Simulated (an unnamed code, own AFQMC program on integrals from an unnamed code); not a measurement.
# BH3− (doublet): AFQMC on the coupled-cluster ladder at scale of all distances = 1.000, aug-cc-pVDZ

Aim: compute BH3− (doublet) with auxiliary-field quantum Monte Carlo on the same integrals as coupled cluster, and set the energies side by side.

Program: unnamed code, Gaussian basis, and an in-house AFQMC program on its integrals; all values are calculated. Level of theory: aug-cc-pVDZ, frozen cores. These are calculated values, not measurements.

The runs, in order: PBE (unrestricted); r2SCAN (unrestricted); PBE0 (unrestricted); B3LYP (unrestricted); wB97M-V (unrestricted); B2PLYP (unrestricted); CCSD(T) on UHF; CCSDT(Q) on UHF; Phaseless AFQMC, CISD trial on UHF; Phaseless AFQMC, single-determinant trial on UHF; Free-projection AFQMC, CISD trial on UHF.

10 further runs of the same task are left out: 2 that didn't finish, 8 set aside as unsound or not needed. Runs told in other sessions of the task aren't counted.

**1. The geometry**

The geometry derives from a PBE0/def2-TZVPD stationary point (not a proven minimum). All distances are scaled together.

4 atoms, charge -1, spin multiplicity 2.

Atoms are counted from 1 here; the program's logs count them from 0.

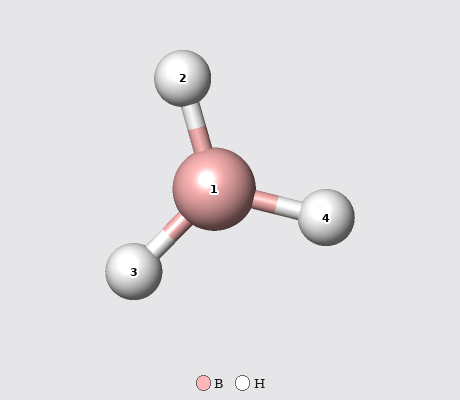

The geometry (boron pink, hydrogen white); atoms are numbered from 1 in the order of the file.

**2. PBE (unrestricted)**

in.yaml reads:

```yaml
crystal:
  periodic: [false, false, false]
  atoms:
    - {symbol: B, position_ang: [0.000000, 0.000000, 0.000000]}
    - {symbol: H, position_ang: [1.215774, 0.014597, 0.003233]}
    - {symbol: H, position_ang: [-0.620523, 1.045595, -0.003567]}
    - {symbol: H, position_ang: [-0.595251, -1.060192, 0.000333]}
basis:
  gaussian: {orbitals: aug-cc-pVDZ}
total_charge: -1
magnetization: {spin_polarized: true, initial_magnetization: 1}
hamiltonian: {xc: {name: PBE}}
output: {orbitals: {seedname: orbitals}}
```

The run is started by

```bash
$ dft run in.yaml --threads 1 --pin off --events-out ev --progress --plain --max-ram 1382MiB
```

Output:

```text
Functional definition: PBE
  name "PBE"
  cite "Perdew, Burke & Ernzerhof, Phys. Rev. Lett. 77, 3865 (1996) doi:10.1103/PhysRevLett.77.3865"
  parent pbe
  parameter kappa = 0.804
  parameter beta = 0.06672455060314922
  exchange = pbe_x(kappa = kappa, mu = beta*pi^2/3)
  correlation = pbe_c(beta = beta)
399 factors; their error is unknown
mean field evaluation 1: about -721.4299 eV, gradient 1.0e1 eV
mean field evaluation 2: about -719.0745 eV, gradient 1.8e1 eV
mean field evaluation 4: about -722.5298 eV, gradient 1.8e-1 eV
mean field evaluation 8: about -722.5176 eV, gradient 3.2e-2 eV
mean field evaluation 16: about -720.8064 eV, gradient 6.5e0 eV
mean field evaluation 32: about -721.2365 eV, gradient 9.0e-5 eV
mean field evaluation 64: about -721.3186 eV, gradient 6.2e-1 eV
mean field -722.51759172 eV, -26.5520317556 hartree, gradient 2.0e-5 eV, S^2 0.752132; 9 other end points of the search recorded, 0 dependent functions left out
reference -722.51763792 eV, -26.5520334534 hartree; 5, 4 occupied and 45, 46 virtual orbitals, 399 factors
Total energy: -722.51763792 eV, -26.5520334534 hartree
```

It took 3.2 s on 1 thread of Intel Xeon Platinum 8223CL at 3.00GHz (Skylake/Cascade Lake), shared host.

From the report: ⟨S²⟩ of the determinant 0.752 (pure doublet: 0.75).

**3. r2SCAN (unrestricted)**

in.yaml, as its differences from that of step 2:

```diff
@@ -11,3 +11,2 @@
 magnetization: {spin_polarized: true, initial_magnetization: 1}
-hamiltonian: {xc: {name: PBE}}
-output: {orbitals: {seedname: orbitals}}
+hamiltonian: {xc: {name: r2SCAN}}
```

Same command.

Output:

```text
Functional definition: r2SCAN
  name "r2SCAN"
  cite "Furness, Kaplan, Ning, Perdew & Sun, J. Phys. Chem. Lett. 11, 8208 (2020) doi:10.1021/acs.jpclett.0c02405"
  cite "Furness, Kaplan, Ning, Perdew & Sun, J. Phys. Chem. Lett. 11, 9248 (2020) doi:10.1021/acs.jpclett.0c03077"
  parent r2scan
  parameter k0 = 0.174
  parameter k1 = 0.065
  parameter a1 = 4.9479
  exchange = r2scan_x(k0 = k0, k1 = k1, a1 = a1)
  correlation = r2scan_c
399 factors; their error is unknown
mean field evaluation 1: about -722.5602 eV, gradient 9.1e0 eV
mean field evaluation 2: about -721.8276 eV, gradient 1.3e1 eV
mean field evaluation 4: about -723.4125 eV, gradient 1.6e-1 eV
mean field evaluation 8: about -723.4011 eV, gradient 3.2e-2 eV
mean field evaluation 16: about -721.8344 eV, gradient 6.7e0 eV
mean field evaluation 32: about -721.9969 eV, gradient 5.3e-3 eV
mean field evaluation 64: about -722.1414 eV, gradient 7.3e-1 eV
mean field -723.40110449 eV, -26.5845002509 hartree, gradient 2.5e-5 eV, S^2 0.754906; 9 other end points of the search recorded, 0 dependent functions left out
reference -723.40114635 eV, -26.5845017895 hartree; 5, 4 occupied and 45, 46 virtual orbitals, 399 factors
Total energy: -723.40114635 eV, -26.5845017895 hartree
```

Wall time 4.8 s (1 thread of Intel Xeon Platinum 8223CL at 3.00GHz (Skylake/Cascade Lake), shared host).

From the report: ⟨S²⟩ of the determinant 0.755 (pure doublet: 0.75).

**4. PBE0 (unrestricted)**

in.yaml, as its differences from that of step 3:

```diff
@@ -11,2 +11,3 @@
 magnetization: {spin_polarized: true, initial_magnetization: 1}
-hamiltonian: {xc: {name: r2SCAN}}
+hamiltonian: {xc: {name: PBE0}}
+output: {orbitals: {seedname: orbitals}}
```

The command is unchanged.

Output:

```text
Functional definition: PBE0
  name "PBE0"
  cite "Adamo & Barone, J. Chem. Phys. 110, 6158 (1999) doi:10.1063/1.478522"
  cite "Perdew, Burke & Ernzerhof, Phys. Rev. Lett. 77, 3865 (1996) doi:10.1103/PhysRevLett.77.3865"
  parent pbe
  parameter a = 0.25
  parameter kappa = 0.804
  parameter beta = 0.06672455060314922
  exchange = (1 - a)*pbe_x(kappa = kappa, mu = beta*pi^2/3) + a*exact_x
  correlation = pbe_c(beta = beta)
399 factors; their error is unknown
mean field evaluation 1: about -722.3931 eV, gradient 6.2e0 eV
mean field evaluation 2: about -722.3756 eV, gradient 6.9e0 eV
mean field evaluation 4: about -722.7803 eV, gradient 9.5e-2 eV
mean field evaluation 8: about -722.7750 eV, gradient 1.2e-3 eV
mean field evaluation 16: about -721.8142 eV, gradient 3.1e-3 eV
mean field evaluation 32: about -722.7603 eV, gradient 1.1e0 eV
mean field -722.77500464 eV, -26.5614915059 hartree, gradient 6.3e-5 eV, S^2 0.752574; 6 other end points of the search recorded, 0 dependent functions left out
reference -722.77504164 eV, -26.5614928656 hartree; 5, 4 occupied and 45, 46 virtual orbitals, 399 factors
Total energy: -722.77504164 eV, -26.5614928656 hartree
```

It took 1.6 s on 1 thread of Intel Xeon Platinum 8223CL at 3.00GHz (Skylake/Cascade Lake), shared host.

From the report: ⟨S²⟩ of the determinant 0.753 (pure doublet: 0.75).

**5. B3LYP (unrestricted)**

in.yaml, as its differences from that of step 4:

```diff
@@ -11,3 +11,2 @@
 magnetization: {spin_polarized: true, initial_magnetization: 1}
-hamiltonian: {xc: {name: PBE0}}
-output: {orbitals: {seedname: orbitals}}
+hamiltonian: {xc: {name: B3LYP}}
```

The command is unchanged.

Output:

```text
Functional definition: B3LYP
  name "B3LYP"
  cite "Stephens, Devlin, Chabalowski & Frisch, J. Phys. Chem. 98, 11623 (1994) doi:10.1021/j100096a001"
  cite "Becke, Phys. Rev. A 38, 3098 (1988) doi:10.1103/PhysRevA.38.3098"
  cite "Lee, Yang & Parr, Phys. Rev. B 37, 785 (1988) doi:10.1103/PhysRevB.37.785"
  cite "Vosko, Wilk & Nusair, Can. J. Phys. 58, 1200 (1980) doi:10.1139/p80-159"
  parameter a0 = 0.2
  parameter ax = 0.72
  parameter ac = 0.81
  exchange = (1 - a0 - ax)*slater_x + ax*b88_x + a0*exact_x
  correlation = (1 - ac)*vwn_rpa_c + ac*lyp_c
399 factors; their error is unknown
mean field evaluation 1: about -723.7583 eV, gradient 7.2e0 eV
mean field evaluation 2: about -723.4892 eV, gradient 9.5e0 eV
mean field evaluation 4: about -724.2897 eV, gradient 1.2e-1 eV
mean field evaluation 8: about -724.2831 eV, gradient 1.3e-2 eV
mean field evaluation 16: about -724.2831 eV, gradient 1.1e-5 eV
mean field evaluation 32: about -723.0578 eV, gradient 4.0e-6 eV
mean field evaluation 64: about -723.6576 eV, gradient 3.6e0 eV
mean field -724.28314047 eV, -26.6169144755 hartree, gradient 1.1e-5 eV, S^2 0.751640; 10 other end points of the search recorded, 0 dependent functions left out
reference -724.28333574 eV, -26.6169216517 hartree; 5, 4 occupied and 45, 46 virtual orbitals, 399 factors
Total energy: -724.28333574 eV, -26.6169216517 hartree
```

Wall time 3.8 s (1 thread of Intel Xeon Platinum 8223CL at 3.00GHz (Skylake/Cascade Lake), shared host).

From the report: ⟨S²⟩ of the determinant 0.752 (pure doublet: 0.75).

**6. wB97M-V (unrestricted)**

in.yaml, as its differences from that of step 5:

```diff
@@ -11,2 +11,3 @@
 magnetization: {spin_polarized: true, initial_magnetization: 1}
-hamiltonian: {xc: {name: B3LYP}}
+hamiltonian: {xc: {name: wB97M-V}}
+output: {orbitals: {seedname: orbitals}}
```

The command is unchanged.

Output:

```text
Functional definition: wB97M-V
  name "wB97M-V"
  cite "Mardirossian & Head-Gordon, J. Chem. Phys. 144, 214110 (2016) doi:10.1063/1.4952647"
  cite "Becke, J. Chem. Phys. 107, 8554 (1997) doi:10.1063/1.475007"
  cite "Vydrov & Van Voorhis, J. Chem. Phys. 133, 244103 (2010) doi:10.1063/1.3521275"
  # Of w^i u^j: cxij and so on, Table III.
  parameter omega = 0.3/bohr
  parameter cx = 0.15
  parameter cx01 = 1.007
  parameter cx10 = 0.259
  parameter css00 = 0.443
  parameter css04 = -1.437
  parameter css10 = -4.535
  parameter css20 = -3.390
  parameter css43 = 4.278
  parameter cos00 = 1.000
  parameter cos10 = 1.358
  parameter cos20 = 2.924
  parameter cos21 = -8.812
  parameter cos60 = -1.390
  parameter cos61 = 9.142
  parameter b = 6.0
  parameter c = 0.01
  gx(w, u) = 1 - cx + cx01*u + cx10*w
  gss(w, u) = css00 + css04*u^4 + css10*w + css20*w^2 + css43*w^4*u^3
  gos(w, u) = cos00 + cos10*w + (cos20 + cos21*u)*w^2 + (cos60 + cos61*u)*w^6
  exchange = spin_sum(e_x_unif_sr(omega)*gx(b97_w, b97_u_x)) + cx*exact_x_sr(omega) + exact_x_lr(omega)
  correlation = spin_sum(e_c_pw_mod_same_spin*gss(b97_w, b97_u_same))
      + integral(e_c_pw_mod_opposite_spin*gos(b97_w_opposite, b97_u_opposite)) + vv10(b, c)
399 factors; their error is unknown
238 factors; integrals over basis functions are off by at most 1.8e-6 eV
mean field evaluation 1: about -722.7406 eV, gradient 4.4e0 eV
mean field evaluation 2: about -722.9516 eV, gradient 1.4e0 eV
mean field evaluation 4: about -722.9720 eV, gradient 7.5e-2 eV
mean field evaluation 8: about -722.9675 eV, gradient 4.6e-3 eV
mean field evaluation 16: about -722.8809 eV, gradient 8.4e-1 eV
mean field -722.96746734 eV, -26.5685643799 hartree, gradient 4.8e-5 eV, S^2 0.751339; 2 other end points of the search recorded, 0 dependent functions left out
reference -722.96751504 eV, -26.5685661327 hartree; 5, 4 occupied and 45, 46 virtual orbitals, 399 factors
Total energy: -722.96751504 eV, -26.5685661327 hartree
```

Wall time 2.7 s (1 thread of Intel Xeon Platinum 8223CL at 3.00GHz (Skylake/Cascade Lake), shared host).

From the report: ⟨S²⟩ of the determinant 0.751 (pure doublet: 0.75).

**7. B2PLYP (unrestricted)**

in.yaml, as its differences from that of step 6:

```diff
@@ -11,3 +11,3 @@
 magnetization: {spin_polarized: true, initial_magnetization: 1}
-hamiltonian: {xc: {name: wB97M-V}}
-output: {orbitals: {seedname: orbitals}}
+hamiltonian: {xc: {name: B2PLYP}}
+correlation: {electrons: outside_noble_gas}
```

The command is unchanged.

Output:

```text
Functional definition: B2PLYP
  name "B2PLYP"
  cite "Grimme, J. Chem. Phys. 124, 034108 (2006) doi:10.1063/1.2148954"
  cite "Becke, Phys. Rev. A 38, 3098 (1988) doi:10.1103/PhysRevA.38.3098"
  cite "Lee, Yang & Parr, Phys. Rev. B 37, 785 (1988) doi:10.1103/PhysRevB.37.785"
  parameter a = 0.53
  parameter c = 0.27
  exchange = (1 - a)*b88_x + a*exact_x
  correlation = (1 - c)*lyp_c + c*(mp2_os + mp2_ss)
479 factors; integrals over basis functions are off by at most 9.9e-4 eV
mean field evaluation 1: about -721.5170 eV, gradient 4.6e0 eV
mean field evaluation 2: about -721.5144 eV, gradient 4.6e0 eV
mean field evaluation 4: about -721.7325 eV, gradient 7.6e-1 eV
mean field evaluation 8: about -721.7405 eV, gradient 1.8e-2 eV
mean field evaluation 16: about -721.7405 eV, gradient 2.8e-6 eV
mean field -721.74049851 eV, -26.5234741069 hartree, gradient 2.8e-6 eV, S^2 0.752419; 4 other end points of the search recorded, 0 dependent functions left out
1 core orbitals not correlated: weight in the atoms' cores, before any rotation towards them, 1.000 or more for the frozen orbitals, at most 0.000 for the correlated occupied ones
reference -721.74062234 eV, -26.5234786577 hartree; 4, 3 occupied and 45, 46 virtual orbitals, 479 factors
second order -3.90563208 eV of doubles, -0.00000000 eV of singles
Total energy: -722.79514300 eV, -26.5622315773 hartree
```

It took 1.3 s on 1 thread of Intel Xeon Platinum 8223CL at 3.00GHz (Skylake/Cascade Lake), shared host.

From the report: ⟨S²⟩ of the determinant 0.752 (pure doublet: 0.75).

**8. CCSD(T) on UHF**

in.yaml, as its differences from that of step 7:

```diff
@@ -11,3 +11,2 @@
 magnetization: {spin_polarized: true, initial_magnetization: 1}
-hamiltonian: {xc: {name: B2PLYP}}
-correlation: {electrons: outside_noble_gas}
+correlation: {method: ccsd_t, electrons: outside_noble_gas, hamiltonian_folder: ham}
```

Launched as before.

Output:

```text
Functional definition: HF
  name "HF"
  cite "Fock, Z. Phys. 61, 126 (1930) doi:10.1007/BF01340294"
  parent pbe
  exchange = exact_x
  correlation = 0
479 factors; integrals over basis functions are off by at most 9.9e-4 eV
mean field evaluation 1: about -716.5511 eV, gradient 8.8e0 eV
mean field evaluation 2: about -716.5498 eV, gradient 8.8e0 eV
mean field evaluation 4: about -717.4092 eV, gradient 9.6e-1 eV
mean field evaluation 8: about -717.4255 eV, gradient 1.5e-2 eV
mean field evaluation 16: about -717.4233 eV, gradient 2.9e-1 eV
mean field evaluation 32: about -716.6509 eV, gradient 2.3e-6 eV
mean field evaluation 64: about -716.4841 eV, gradient 4.0e0 eV
mean field evaluation 96: about -716.9318 eV, gradient 1.2e-4 eV
mean field evaluation 128: about -715.6113 eV, gradient 1.3e0 eV
mean field evaluation 160: about -707.3782 eV, gradient 1.8e-3 eV
mean field evaluation 192: about -716.6494 eV, gradient 1.2e-2 eV
mean field evaluation 224: about -709.2550 eV, gradient 1.2e-1 eV
mean field evaluation 256: about -715.1737 eV, gradient 2.0e0 eV
mean field evaluation 288: about -716.6468 eV, gradient 9.5e-2 eV
mean field evaluation 320: about -717.4339 eV, gradient 1.6e-1 eV
mean field evaluation 352: about -716.6494 eV, gradient 2.1e-3 eV
mean field evaluation 384: about -715.8692 eV, gradient 3.0e0 eV
mean field -717.42555277 eV, -26.3649027759 hartree, gradient 2.5e-6 eV, S^2 0.754261; 17 other end points of the search recorded, 0 dependent functions left out
determinant -717.42555277 eV, -26.3649027759 hartree, with singles and doubles -721.25122961 eV, -26.5054938065 hartree
determinant -716.93184838 eV, -26.3467594741 hartree, with singles and doubles -720.34520465 eV, -26.4721980035 hartree
determinant -716.65087875 eV, -26.3364340308 hartree, with singles and doubles -720.00128226 eV, -26.4595590886 hartree
determinant -716.64941749 eV, -26.3363803303 hartree, with singles and doubles -720.00429042 eV, -26.4596696367 hartree
determinant -715.27619940 eV, -26.2859154961 hartree, with singles and doubles -719.05540423 eV, -26.4247987122 hartree
determinant -715.24377483 eV, -26.2847239154 hartree, with singles and doubles -718.63227943 eV, -26.4092491627 hartree
determinant -715.24306319 eV, -26.2846977629 hartree, with singles and doubles -718.63109622 eV, -26.4092056803 hartree
1 core orbitals not correlated: weight in the atoms' cores, before any rotation towards them, 1.000 or more for the frozen orbitals, at most 0.000 for the correlated occupied ones
reference -717.42555277 eV, -26.3649027759 hartree; 4, 3 occupied and 45, 46 virtual orbitals, 479 factors
second order -3.12238420 eV of doubles, -0.00000000 eV of singles
cycle   1  -3.80141753 eV  change   -1.7e-1 eV  update   1.9e-2
cycle   2  -3.80820437 eV  change   -6.8e-3 eV  update   6.5e-3
cycle   3  -3.81120844 eV  change   -3.0e-3 eV  update   2.9e-3
cycle   4  -3.81228212 eV  change   -1.1e-3 eV  update   1.3e-3
cycle   5  -3.81257270 eV  change   -2.9e-4 eV  update   6.1e-4
cycle   6  -3.81276483 eV  change   -1.9e-4 eV  update   2.5e-4
cycle   7  -3.81283541 eV  change   -7.1e-5 eV  update   8.8e-5
cycle   8  -3.81284042 eV  change   -5.0e-6 eV  update   2.5e-5
cycle   9  -3.81283760 eV  change    2.8e-6 eV  update   6.9e-6
perturbative correction -0.09429664 eV, -0.0034653374 hartree
Total energy: -721.33268701 eV, -26.5084873109 hartree
```

It took 3.4 s on 1 thread of Intel Xeon Platinum 8223CL at 3.00GHz (Skylake/Cascade Lake), shared host.

From the report: ⟨S²⟩ of the determinant 0.754 (pure doublet: 0.75); correlation -3.9071 eV; T1 0.033; largest double amplitude 0.03.

This run also writes the integrals to the folder ham.

**9. CCSDT(Q) on UHF**

in.yaml, as its differences from that of step 8:

```diff
@@ -11,2 +11,2 @@
 magnetization: {spin_polarized: true, initial_magnetization: 1}
-correlation: {method: ccsd_t, electrons: outside_noble_gas, hamiltonian_folder: ham}
+correlation: {method: ccsdt_q, electrons: outside_noble_gas}
```

Same command.

Output:

```text
Functional definition: HF
  name "HF"
  cite "Fock, Z. Phys. 61, 126 (1930) doi:10.1007/BF01340294"
  parent pbe
  exchange = exact_x
  correlation = 0
815 factors; integrals over basis functions are off by at most 1.6e-7 eV
mean field evaluation 1: about -716.5511 eV, gradient 8.8e0 eV
mean field evaluation 2: about -716.5498 eV, gradient 8.8e0 eV
mean field evaluation 4: about -717.4092 eV, gradient 9.6e-1 eV
mean field evaluation 8: about -717.4256 eV, gradient 1.5e-2 eV
mean field evaluation 16: about -717.4233 eV, gradient 2.9e-1 eV
mean field evaluation 32: about -716.6509 eV, gradient 1.6e-6 eV
mean field evaluation 64: about -717.4229 eV, gradient 4.6e-1 eV
mean field evaluation 96: about -716.6268 eV, gradient 1.2e0 eV
mean field evaluation 128: about -716.6509 eV, gradient 8.8e-4 eV
mean field evaluation 160: about -707.3782 eV, gradient 1.6e-2 eV
mean field evaluation 192: about -716.6536 eV, gradient 9.2e-2 eV
mean field evaluation 224: about -709.2778 eV, gradient 9.1e-1 eV
mean field evaluation 256: about -716.0121 eV, gradient 1.4e0 eV
mean field evaluation 288: about -717.4256 eV, gradient 5.7e-4 eV
mean field evaluation 320: about -717.3642 eV, gradient 7.5e-1 eV
mean field evaluation 352: about -716.6494 eV, gradient 2.5e-2 eV
mean field evaluation 384: about -715.2438 eV, gradient 9.3e-4 eV
mean field -717.42555443 eV, -26.3649028367 hartree, gradient 2.6e-6 eV, S^2 0.754261; 19 other end points of the search recorded, 0 dependent functions left out
determinant -717.42555443 eV, -26.3649028367 hartree, with singles and doubles -721.25123048 eV, -26.5054938387 hartree
determinant -716.93184827 eV, -26.3467594700 hartree, with singles and doubles -720.34520371 eV, -26.4721979689 hartree
determinant -716.65088528 eV, -26.3364342705 hartree, with singles and doubles -720.00128673 eV, -26.4595592529 hartree
determinant -716.64942397 eV, -26.3363805685 hartree, with singles and doubles -720.00429474 eV, -26.4596697952 hartree
determinant -715.27620246 eV, -26.2859156087 hartree, with singles and doubles -719.05540521 eV, -26.4247987484 hartree
determinant -715.24379264 eV, -26.2847245698 hartree, with singles and doubles -718.63229304 eV, -26.4092496627 hartree
determinant -715.24308096 eV, -26.2846984161 hartree, with singles and doubles -718.63111019 eV, -26.4092061938 hartree
1 core orbitals not correlated: weight in the atoms' cores, before any rotation towards them, 1.000 or more for the frozen orbitals, at most 0.000 for the correlated occupied ones
reference -717.42555443 eV, -26.3649028367 hartree; 4, 3 occupied and 45, 46 virtual orbitals, 815 factors
second order -3.12239017 eV of doubles, -0.00000000 eV of singles
cycle   1  -3.62155491 eV  change   -5.0e-1 eV  update   6.7e-2
cycle   2  -3.91370299 eV  change   -2.9e-1 eV  update   3.0e-2
cycle   3  -3.94455858 eV  change   -3.1e-2 eV  update   1.6e-2
cycle   4  -3.93054776 eV  change    1.4e-2 eV  update   9.7e-3
cycle   5  -3.92756459 eV  change    3.0e-3 eV  update   2.7e-3
cycle   6  -3.92662006 eV  change    9.4e-4 eV  update   1.2e-3
cycle   7  -3.92648235 eV  change    1.4e-4 eV  update   3.6e-4
cycle   8  -3.92658597 eV  change   -1.0e-4 eV  update   1.6e-4
cycle   9  -3.92664110 eV  change   -5.5e-5 eV  update   6.0e-5
cycle  10  -3.92658860 eV  change    5.2e-5 eV  update   2.5e-5
cycle  11  -3.92658514 eV  change    3.5e-6 eV  update   1.3e-5
cycle  12  -3.92659113 eV  change   -6.0e-6 eV  update   5.7e-6
cycle  13  -3.92659990 eV  change   -8.8e-6 eV  update   2.6e-6
cycle  14  -3.92660223 eV  change   -2.3e-6 eV  update   9.2e-7
cycle  15  -3.92660229 eV  change   -5.5e-8 eV  update   3.5e-7
perturbative correction -0.00312102 eV, -0.0001146954 hartree
Total energy: -721.35527774 eV, -26.5093175046 hartree
```

Run time: 27 s. Hardware: 1 thread of Intel Xeon Platinum 8223CL at 3.00GHz (Skylake/Cascade Lake), shared host; peak memory 0.39 GiB.

From the report: ⟨S²⟩ of the determinant 0.754 (pure doublet: 0.75); correlation -3.9297 eV; T1 0.034; largest double amplitude 0.04.

[end of part 1 of 2]
